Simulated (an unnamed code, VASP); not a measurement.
## Cross-check of SiC (Moissanite 3C) between VASP and the unnamed code

One calculation is typed for both programs; each brings its own data sets and cutoff. How far apart do they land? The cell comes out of the VASP series on this material, whose earlier steps may have relaxed, scaled or displaced it; both programs get it as it stands.

Method: plane waves, with VASP 6.6.1 beside it; relaxation of cell and atoms at HSE06, in the unnamed code.

## 1. The starting structure

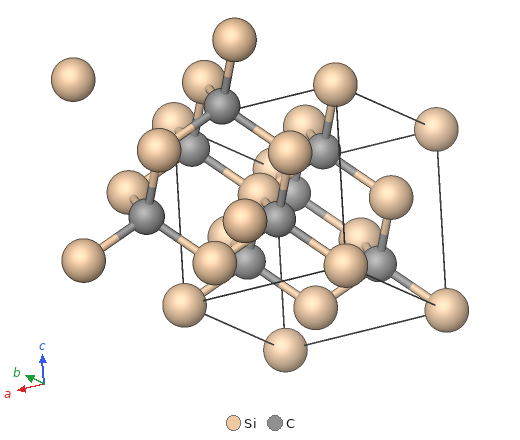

The starting structure, seen from a free direction (silicon light orange, carbon grey). 1×2×1 cells are drawn. This picture shows the conventional cell, with its axes. Bonds to atoms that aren't drawn are left out. Some periodic images of atoms are drawn too.

## 2. The unnamed code: relaxation of cell and atoms, HSE06

The unnamed code runs on its default PAW (the set named soft_2) files.

The relaxed volume is the usual yardstick between codes: its relative difference is about their pressure difference at one cell divided by the bulk modulus.

Contents of input.yaml:

```yaml
crystal:
  lattice:
    - [0.0, 2.1734761531, 2.1734761531]
    - [2.1734761531, 0.0, 2.1734761531]
    - [2.1734761531, 2.1734761531, 0.0]
  atoms:
    - { symbol: Si, position: [0.0, 0.0, 0.0] }
    - { symbol: C, position: [0.75, 0.75, 0.75] }
hamiltonian:
  xc: { exchange: pbe, correlation: pbe, exx: { coeff: 0.25, omega: 0.2 } }
  pseudopotentials: { kind: paw }
kpoints:
  mp_grid: { grid: [6, 6, 6] }
scf:
  occupations: { method: gaussian, width: 0.03 }
relax:
  f_tol: 0.01
  max_steps: 60
  cell: { stress_tol: 0.05 }
output:
  forces: true
  stress: true
  write_density: true
  write_potential: true
  elf: true
  volumetric_format: npy
```

On the command line:

```bash
$ dft run input.yaml --threads 4 --pin off --max-ram 9216MiB --backend cpu --events-out ev --progress --plain --runs-dir out
```

Numbers of over 12 decimals in the logs are rounded to 6 here.

The program printed:

```text
Engine: dft, aarch64-unknown-linux-gnu
Pseudopotentials: kind: paw
Pseudopotential: Si, paw, valence charge 4, recommended cutoff 420 eV (normal), Si.paw
Pseudopotential: C, paw, valence charge 4, recommended cutoff 420 eV (normal), C.paw
Functional definition: unnamed
  parameter a_1 = 0.25
  parameter omega_1 = 0.2/angstrom
  exchange = pbe_x + (-a_1)*pbe_x_sr(omega_1) + a_1*exact_x_sr(omega_1)
  correlation = pbe_c
Crystal: 2 atoms, lattice volume = 20.535 Å³
Basis set: ecut = 420 eV, 411 PW (Γ), exchange–correlation on 48×48×48 points (8 copies of the dense FFT grid, shifted against one another)
Bands: 8, of which v1, the nominal top of the filled ones, is band 4 counted from 1 (3 counted from 0)
Symmetry: 24 space group operations
Space group: F-43m (ITA 216), of the structure as read, at distance tolerance 2.7e-5 Å
k-points: 16 of 216 (time reversal used)
Non-local potential: Si, projectors of the file, l = 0: 2, l = 1: 2, l = 2: 2
Non-local potential: C, projectors of the file, l = 0: 2, l = 1: 2, l = 2: 1
PAW form: soft (Blöchl's): semilocal exchange-correlation on the pseudo side does not see the compensation charge
PAW frozen core: Si, regenerated for the run's functional, and the local potential with it (the file was generated under x = pbe(κ = 0.804, μ = 0.219515), c = pbe(β = 0.066725))
PAW frozen core: C, regenerated for the run's functional, and the local potential with it (the file was generated under x = pbe(κ = 0.804, μ = 0.219515), c = pbe(β = 0.066725))
PAW one-centre angular grid: Si, 110 points (default); XC on 64 Gauss nodes
PAW one-centre angular grid: C, 110 points (default); XC on 64 Gauss nodes
Initial density: superposition of atomic densities (neutral atoms: chi_scale 0, normalization atom), corrected by the library's trained network
Initial wavefunctions: pseudopotential atomic-orbital guess
Functional: x = pbe(κ = 0.804, μ = 0.219515), c = pbe(β = 0.066725), warm-up for x = pbe(κ = 0.804, μ = 0.219515) + 0.25 (exact − pbe) at short range (hse, ω = 0.2 Å⁻¹), c = pbe(β = 0.066725)
SCF iter   1: F=—  HF=-887.138012 eV  |F-HF|=—  |Δ(HF+E_count)|=         —  Δρ=1.44e-3  dr2=3.00e-4  ethr=1.77e-3  ⟨swp⟩=6.3  Hψ=609  notcnv=0
preconditioner: auto → none  [insulator: Δε(μ)=1.329 eV  Ē_g=14.112 eV  σ=0.030 eV  W_gap=1.00  n_scr=0 (ndim 8)  ℏωp=23.2 eV  f_vac=0.000  D(μ)=0.00/eV (n_scr^D=0)]
iter 2 solved again at ethr=2.48e-7 eV; its pass at ethr=3.75e-6 eV (dr2=1.99e-5 eV) is discarded
SCF iter   2: F=-887.138138 eV  HF=-887.138094 eV  |F-HF|=4.37e-5  |Δ(HF+E_count)|=   8.22e-5  Δρ=5.60e-4  dr2=2.03e-5  ethr=2.48e-7  ⟨swp⟩=2.0  Hψ=515  notcnv=0
SCF 1 stopped early in 2 iterations: F = -887.138138 eV  dr2 = 2.03e-5
  greatest PAW one-centre occupation: 0.645 electrons in one spin orbital (limit 2), on the C atom at site 1 (counted from 0), in its partial waves of l = 0
Initial density: handed on by an earlier stage of this run
Initial wavefunctions: those handed on with the density
Functional: x = pbe(κ = 0.804, μ = 0.219515) + 0.25 (exact − pbe) at short range (hse, ω = 0.2 Å⁻¹), c = pbe(β = 0.066725)
Exchange kernel: α = 0.2500, screened, ω = 0.2000 Å⁻¹, Wigner–Seitz truncation, v(0) = 1121.2375 eV·Å³, q-mesh 6×6×6, nearest image of the exchange supercell L = 18.44 Å, pair-density grid 12×12×12, without the augmentation charges, whose exchange is taken in its separable form by FFT convolution over the k-point mesh (sized by the pseudopotential files, 18×18×18 at the most), smooth part of the exact exchange by density-matrix convolution
Frozen-core exchange: fock
SCF iter   1: F=—  HF=-887.787136 eV  |F-HF|=—  |Δ(HF+E_count)|=         —  Δρ=5.54e-3  dr2=3.95e-3  ethr=2.54e-6  ⟨swp⟩=6.2  Hψ=647  notcnv=0
preconditioner: auto → none  [insulator: Δε(μ)=2.213 eV  Ē_g=16.094 eV  σ=0.030 eV  W_gap=1.00  n_scr=0 (ndim 8)  ℏωp=23.2 eV  f_vac=0.000  D(μ)=0.00/eV (n_scr^D=0)]
SCF iter   2: F=—  HF=-887.785587 eV  |F-HF|=—  |Δ(HF+E_count)|=   1.55e-3  Δρ=2.59e-3  dr2=8.54e-4  ethr=2.54e-6  ⟨swp⟩=3.0  Hψ=305  notcnv=0
SCF iter   3: F=—  HF=-887.787406 eV  |F-HF|=—  |Δ(HF+E_count)|=   1.82e-3  Δρ=6.75e-4  dr2=9.81e-5  ethr=2.54e-6  ⟨swp⟩=3.1  Hψ=283  notcnv=0
SCF iter   4: F=—  HF=-887.787376 eV  |F-HF|=—  |Δ(HF+E_count)|=   3.01e-5  Δρ=1.74e-4  dr2=8.18e-6  ethr=1.12e-6  ⟨swp⟩=2.9  Hψ=224  notcnv=0
SCF iter   5: F=-887.787390 eV  HF=-887.787391 eV  |F-HF|=4.69e-7  |Δ(HF+E_count)|=   1.51e-5  Δρ=8.65e-5  dr2=1.18e-6  ethr=7.73e-8  ⟨swp⟩=3.1  Hψ=239  notcnv=0
SCF 2 stopped early in 5 iterations: F = -887.787390 eV  dr2 = 1.18e-6
  greatest PAW one-centre occupation: 0.647 electrons in one spin orbital (limit 2), on the C atom at site 1 (counted from 0), in its partial waves of l = 0
hybrid outer 1: dexx = +2.429e-3 eV, tail = 4.57e-6 eV
Exchange kernel: α = 0.2500, screened, ω = 0.2000 Å⁻¹, Wigner–Seitz truncation, v(0) = 1121.2375 eV·Å³, q-mesh 6×6×6, nearest image of the exchange supercell L = 18.44 Å, pair-density grid 12×12×12, without the augmentation charges, whose exchange is taken in its separable form by FFT convolution over the k-point mesh (sized by the pseudopotential files, 18×18×18 at the most), smooth part of the exact exchange by density-matrix convolution
Frozen-core exchange: fock
[...]
SCF iter   5: F=—  HF=-887.787381 eV  |F-HF|=—  |Δ(HF+E_count)|=  6.59e-10  Δρ=4.25e-7  dr2=3.85e-11  ethr=1.00e-12  ⟨swp⟩=3.2  Hψ=260  notcnv=0
SCF iter   6: F=-887.787381 eV  HF=-887.787381 eV  |F-HF|=1.14e-13  |Δ(HF+E_count)|=  1.58e-11  Δρ=2.87e-8  dr2=1.50e-12  ethr=1.00e-12  ⟨swp⟩=2.0  Hψ=192  notcnv=0
SCF 3 converged in 6 iterations: F = -887.787381 eV  dr2 = 1.50e-12
  Residual-converged pass: ⟨swp⟩=4.1  Hψ=319  notcnv=0  max |occ|·‖R‖ = 9.0e-9 eV (tolerance 1.0e-8 eV)  dr2=1.56e-12  dr2_onsite=1.00e-14  max |Δocc| = 0.0e0
hybrid outer 2: dexx = +3.624e-8 eV, tail = 5.53e-10 eV, Δε = 1.37e-3 eV (about 2.16e-5 eV left of the loop's levels)
Exchange kernel: α = 0.2500, screened, ω = 0.2000 Å⁻¹, Wigner–Seitz truncation, v(0) = 1121.2375 eV·Å³, q-mesh 6×6×6, nearest image of the exchange supercell L = 18.44 Å, pair-density grid 12×12×12, without the augmentation charges, whose exchange is taken in its separable form by FFT convolution over the k-point mesh (sized by the pseudopotential files, 18×18×18 at the most), smooth part of the exact exchange by density-matrix convolution
Frozen-core exchange: fock
SCF iter   1: F=—  HF=-887.787381 eV  |F-HF|=—  |Δ(HF+E_count)|=         —  Δρ=8.71e-7  dr2=1.06e-10  ethr=3.46e-11  ⟨swp⟩=6.6  Hψ=510  notcnv=0
preconditioner: auto → none  [insulator: Δε(μ)=2.243 eV  Ē_g=16.096 eV  σ=0.030 eV  W_gap=1.00  n_scr=0 (ndim 8)  ℏωp=23.2 eV  f_vac=0.000  D(μ)=0.00/eV (n_scr^D=0)]
SCF iter   2: F=-887.787381 eV  HF=-887.787381 eV  |F-HF|=2.27e-13  |Δ(HF+E_count)|=  3.46e-11  Δρ=1.07e-7  dr2=1.73e-12  ethr=1.25e-12  ⟨swp⟩=2.9  Hψ=222  notcnv=0
SCF 4 converged in 2 iterations: F = -887.787381 eV  dr2 = 1.73e-12
  Residual-converged pass: ⟨swp⟩=4.1  Hψ=307  notcnv=0  max |occ|·‖R‖ = 9.9e-9 eV (tolerance 1.0e-8 eV)  dr2=1.66e-12  dr2_onsite=4.54e-14  max |Δocc| = 0.0e0
hybrid outer 3: dexx = +1.118e-11 eV, tail = 3.77e-12 eV, Δε = 5.36e-6 eV (about 4.47e-7 eV left of the loop's levels), ΔF = 6.48e-17 eV/Å (tail 1.81e-17)
relax step   1: F+E_penalty+E_count = -887.78738101 eV  Δ(F+E_penalty+E_count) = +0.000e0 eV  max|allowed force component| = 3.886e-16 eV/Å  Δτ_max = 0.0000 Å  P = +0.348 GPa  Ω = 20.535 Å³  (15 SCF iters, accepted)
[...]
relax step   2: F+E_penalty+E_count = -887.78738340 eV  Δ(F+E_penalty+E_count) = -2.386e-6 eV  max|allowed force component| = 5.551e-17 eV/Å  Δτ_max = 0.0000 Å  P = +0.156 GPa  Ω = 20.552 Å³  energy of the carried Pulay correction = -2.389e-5 eV  (8 SCF iters, accepted)
[...]
relax step   3: F+E_penalty+E_count = -887.78737066 eV  Δ(F+E_penalty+E_count) = +1.274e-5 eV  max|allowed force component| = 1.318e-16 eV/Å  Δτ_max = 0.0000 Å  P = +0.000 GPa  Ω = 20.565 Å³  energy of the carried Pulay correction = -4.323e-5 eV  (8 SCF iters, accepted)
[...]
relax step   4: F+E_penalty+E_count = -887.78741643 eV  Δ(F+E_penalty+E_count) = -4.577e-5 eV  max|allowed force component| = 1.434e-16 eV/Å  Δτ_max = 0.0000 Å  P = +0.005 GPa  Ω = 20.565 Å³  stress off target by 4.51e-3 GPa  SCF on the basis re-selected at this cell (its energy is not comparable with the rows above)  (6 SCF iters)
basis re-selected at this cell: Δ(F+E_penalty+E_count) = -4.577e-5 eV, ΔP = +0.004 GPa vs the last step (what re-selecting the basis moved, of the pressure what is left beyond the Pulay correction that the steps carried, after the strain that the cell walked since its last selection, with what the two solves' SCF thresholds leave and, on support functions, any second-order correction that the steps lacked; it is no m [...]
hybrid SCF converged: 2 outer / 6 inner (+0 warm-up), last move |dexx| = 3.59e-13 eV, tail = 9.88e-14 eV
Stability not checked: this state was not tested for a lower state beside it, because the functional holds exact exchange (a hybrid, or Hartree-Fock), whose exchange loop this test does not read (fock_operator; see scf.lower_state_search)
Free energy (F): -887.787416 eV
Frozen-core exchange: fock
Harris-Foulkes:  -887.787416 eV  (|F-HF|=1.14e-13)
Internal energy: -887.787416 eV  (E = F + TS)
E sigma→0 (E₀):  -887.787416 eV
Fermi energy:    10.061545 eV
--- Per-component energies (eV) ---
  E_band       = 19.516409
  E_kinetic    = 136.084776
  E_local      = -102.976547  (includes V_loc(G=0)·N_el)
  E_nonlocal   = 50.633696
  E_hartree    = 32.108457
  E_xc         = -85.668605
  E_vxc        = -88.343860  (∫ρ·V_xc dr)
  E_exx        = -15.351555  (= α·E_x^exact, valence–valence)
  E_paw        = -617.173753  (= ΣΔE_a)
  E_vpaw       = -9.395474  (= ΣTr[D̂ρ^β])
  E_aug_tail   = 0.000014  (compensation charges beyond the density's cutoff)
  E_ewald      = -285.367501
  E_core_change = -0.076398  (= ΣΔE_core)
  E_smearing   = -0.000000  (= −TS)
  E_closure    = 0.000000  (closes the sum)
  Σ components = -887.787416   (vs F -887.787416, Δ=0.00e0)
--- Forces (eV/Å), atoms counted from 1 ---
  atom   1  Si    -0.00000000     0.00000000     0.00000000
  atom   2  C     -0.00000000    -0.00000000    -0.00000000
  max |Σ_I F_I| component: 1.11e-16 eV/Å
--- Stress (GPa, compression-positive) ---
        0.004509       0.000000      -0.000000
        0.000000       0.004509       0.000000
        0.000000       0.000000       0.004509
  P = ⅓ Tr σ = 0.0045 GPa (0.045 kbar)
--- Band table (eV; the first three rows and the last of 16) ---
  k-point 0: bands = ["-8.0912", "8.9392", "8.9392", "8.9392", "16.5552", "17.6058"]
  k-point 1: bands = ["-7.5027", "6.3544", "8.5815", "8.5815", "16.6125", "18.1716"]
  k-point 2: bands = ["-5.8384", "2.1434", "8.0152", "8.0152", "15.9140", "17.9317"]
  k-point 15: bands = ["-2.4731", "0.9553", "4.0004", "4.1905", "13.9873", "17.3240"]
  guard bands above this table: 2 of the run's 8 bands. The solve was not asked for them (output.publish_guard_bands: true or output.eigenvalues: true publishes all)
--- Relaxed structure (3 steps of the walk, 3 accepted, 1 SCFs on fresh bases) ---
  F+E_penalty+E_count = -887.78741643 eV   max|allowed force component| = 1.434e-16 eV/Å   (the final SCF, on the basis selected at the relaxed cell)
  cell:  # Å, volume = 20.5652 Å³
    - [0, 2.174543, 2.174543]
    - [2.174543, 0, 2.174543]
    - [2.174543, 2.174543, 0]
  atoms:
    - { symbol: Si, position: [0, 0, 0] }
    - { symbol: C, position: [0.75, 0.75, 0.75] }
```

It took 9.3 s on 4 threads of Arm Neoverse V2, shared host; peak memory 0.58 GiB.

(Part 1 of 2 ends here.)

[Lines on the potential files, build, host, timing and source positions are cut from VASP's logs without a mark.]

[Logs are printed without paths, hosts, clocks, repeated set-up lines and the standing remarks that a program may print on its own settings, such as how far it seeks lower states.]

[Hosts, paths, dates, database ids (printed as entryN), source tags and the programs' standing remarks are cut or masked in the printed files.]
